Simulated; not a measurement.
**HgPt (P4/mmm): scan of the energy under strain from a Python script**

The task is a scan of the energy under strain, for HgPt (P4/mmm).

Computed with an electronic-structure code, driven from Python. Level of theory: DFT LDA, plane waves, PAW.

### Step 1. Starting point

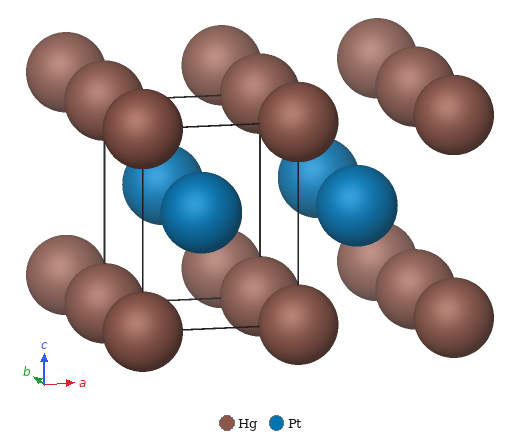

The structure that the script starts from, seen slightly off an axis (mercury brown, platinum blue). 2×2×1 cells are drawn. Atoms on cell faces are repeated.

The script holds or builds the structure itself.

### Step 2. Script

The input, run_strain.py:

```python
# -*- coding: utf-8 -*-
"""A uniaxial strain scan of HgPt."""

from dataclasses import dataclass
import warnings

import dft as az
import matplotlib.pyplot as plt
import numpy as np


@dataclass(frozen=True)
class Options:
    functional: str = "lda"
    cutoff: int = 420
    occupations: str = "methfessel_paxton"
    sigma: float = 0.1
    mesh: tuple[int, ...] = (12, 12, 9)


opts = Options()

vectors0 = np.array([
    [2.971, 0.0, 0.0],
    [0.0, 2.971, 0.0],
    [0.0, 0.0, 3.825],
])
sites = [
    ("Hg", (0.0, 0.0, 0.0)),
    ("Pt", (0.5, 0.5, 0.5)),
]


def make_crystal(cell):
    crystal = az.Crystal(lattice=az.Lattice.of(cell))
    for symbol, position in sites:
        crystal = crystal.atom(symbol, position)
    return crystal


def main():
    warnings.simplefilter("ignore", az.DeckWarning)

    # clamped ions: the fractional positions stay as typed
    values = np.linspace(-0.01, 0.01, 7)
    energies = []
    for d in values:
        strain = np.diag([0, 0, d])
        cell = vectors0 @ (np.eye(3) + strain)
        calculation = (
            make_crystal(cell).calculation()
            .functional(opts.functional)
            .basis(opts.cutoff)
            .occupations(opts.occupations, width=opts.sigma)
            .kpoints(*opts.mesh)
        )
        summary = calculation.run().report
        energies.append(summary["free_energy_ev"] / len(sites))
        print(f"d = {d:+.4f}  F = {energies[-1]:.5f} eV/atom")
    energies = np.array(energies)

    for value, e in zip(values, energies):
        print(f"strain {value:7.3f}   E - Emin = {1000 * (e - energies.min()):9.3f} meV/atom")
    plt.figure(figsize=(4.5, 3))
    plt.plot(values, 1000 * (energies - energies.min()), "o-")
    plt.xlabel("strain")
    plt.ylabel("meV/atom")
    plt.tight_layout()
    plt.savefig("strain.png", dpi=100)
    curvature = 2 * np.polyfit(values, energies, 3)[1]
    volume = abs(np.linalg.det(vectors0)) / len(sites)
    print(f"d2E/dd2 over the volume: {curvature / volume * 160.21766:.1f} GPa")


if __name__ == "__main__":
    main()
```

### Step 3. What the engine is handed

The package turns the script's settings into the engine's input (first run):

```yaml
crystal:
  lattice:
    - [2.971, 0.0, 0.0]
    - [0.0, 2.971, 0.0]
    - [0.0, 0.0, 3.78675]
  atoms:
    - { symbol: Hg, position: [0.0, 0.0, 0.0] }
    - { symbol: Pt, position: [0.5, 0.5, 0.5] }
basis:
  ecutwfc: 420.0
kpoints:
  mp_grid:
    grid: [12, 12, 9]
hamiltonian:
  xc: lda
scf:
  occupations:
    method: methfessel_paxton
    width: 0.1
```

### Step 4. The run

Launch:

```
python run_strain.py
```

Standard output:

```text
d = -0.0100  F = -12883.75699 eV/atom
d = -0.0067  F = -12883.75725 eV/atom
d = -0.0033  F = -12883.75723 eV/atom
d = +0.0000  F = -12883.75693 eV/atom
d = +0.0033  F = -12883.75637 eV/atom
d = +0.0067  F = -12883.75554 eV/atom
d = +0.0100  F = -12883.75447 eV/atom
strain  -0.010   E - Emin =     0.260 meV/atom
strain  -0.007   E - Emin =     0.000 meV/atom
strain  -0.003   E - Emin =     0.024 meV/atom
strain   0.000   E - Emin =     0.322 meV/atom
strain   0.003   E - Emin =     0.887 meV/atom
strain   0.007   E - Emin =     1.711 meV/atom
strain   0.010   E - Emin =     2.786 meV/atom
d2E/dd2 over the volume: 228.0 GPa
```

Run time: 28 s. Hardware: 1 thread of Arm Neoverse V1, shared host; peak memory 0.43 GiB.

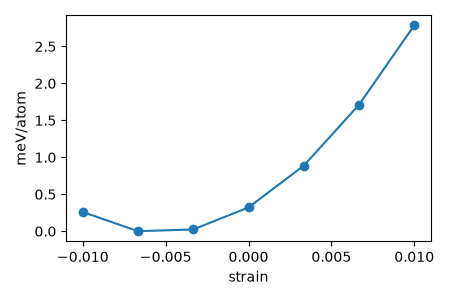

strain.png, as the script drew it.

### Step 5. Inputs of later runs

The engine's inputs for some of the other runs:

Run 4, against run 1:

```diff
@@ -5 +5 @@
-    - [0.0, 0.0, 3.78675]
+    - [0.0, 0.0, 3.825]
```

Run 5, against run 1:

```diff
@@ -5 +5 @@
-    - [0.0, 0.0, 3.78675]
+    - [0.0, 0.0, 3.8377500000000007]
```

Run 6, against run 1:

```diff
@@ -5 +5 @@
-    - [0.0, 0.0, 3.78675]
+    - [0.0, 0.0, 3.8505]
```

### Step 6. Run by run

From the records of these 7 runs:

```tsv
run	strain	energy from run 2 (meV/atom)	SCF cycles	CPU time (s)
1	-0.010	0.26	7	4.2
2	-0.007	0.00	7	4
3	-0.003	0.02	5	3.2
4	0.000	0.32	5	3.2
5	0.003	0.89	5	3.2
6	0.007	1.71	7	3.8
7	0.010	2.79	7	3.9
```

Energies are free energies F = E - TS of the smeared occupations. 

### Step 7. Results

| quantity | value |
| --- | --- |
| curvature under the strain | 228.0 GPa |
| runs compared | 7 |
| range of energy | 2.79 meV/atom |
| lowest point, strain | -0.007 |

In words: Against the unstrained cell the energy per atom changes by -0.06 meV at one end of the scan and +2.46 meV at the other, and its second derivative over the volume is 228.0 GPa. The curvature belongs to this strain pattern and to the cell's stress; it equals a single elastic constant only for simple patterns. In a metal a curvature from energy changes of a few meV or less hangs on mesh and smearing, in size and even in sign. Spin-orbit coupling, which matters for elements this heavy, is left out. The ions keep their fractional positions (clamped ions).
